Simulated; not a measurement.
# ReSe₂ monolayer: how its atoms lie

ReSe₂ monolayer; a = 6.838 Å and b = 6.653 Å in the plane at 119.7°. The picture shows the structure after relaxing cell and atoms with PBE.

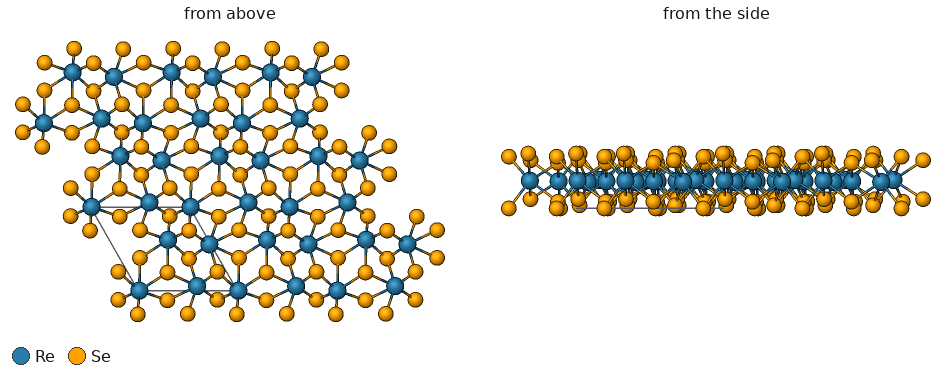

From bottom to top the planes hold Se, Re, Se, and the layer measures 3.79 Å from the lowest to the highest nuclei. Around each Re lie six Se, 2.45–2.65 Å away.

The run (cell relaxation, PBE, ReSe2, 12 atoms, k-mesh 6×6×1, cutoff 420 eV) took 11 s on 1 × NVIDIA GB200 (shared by up to 2 runs) with 32 threads of Arm Neoverse V2, shared host.
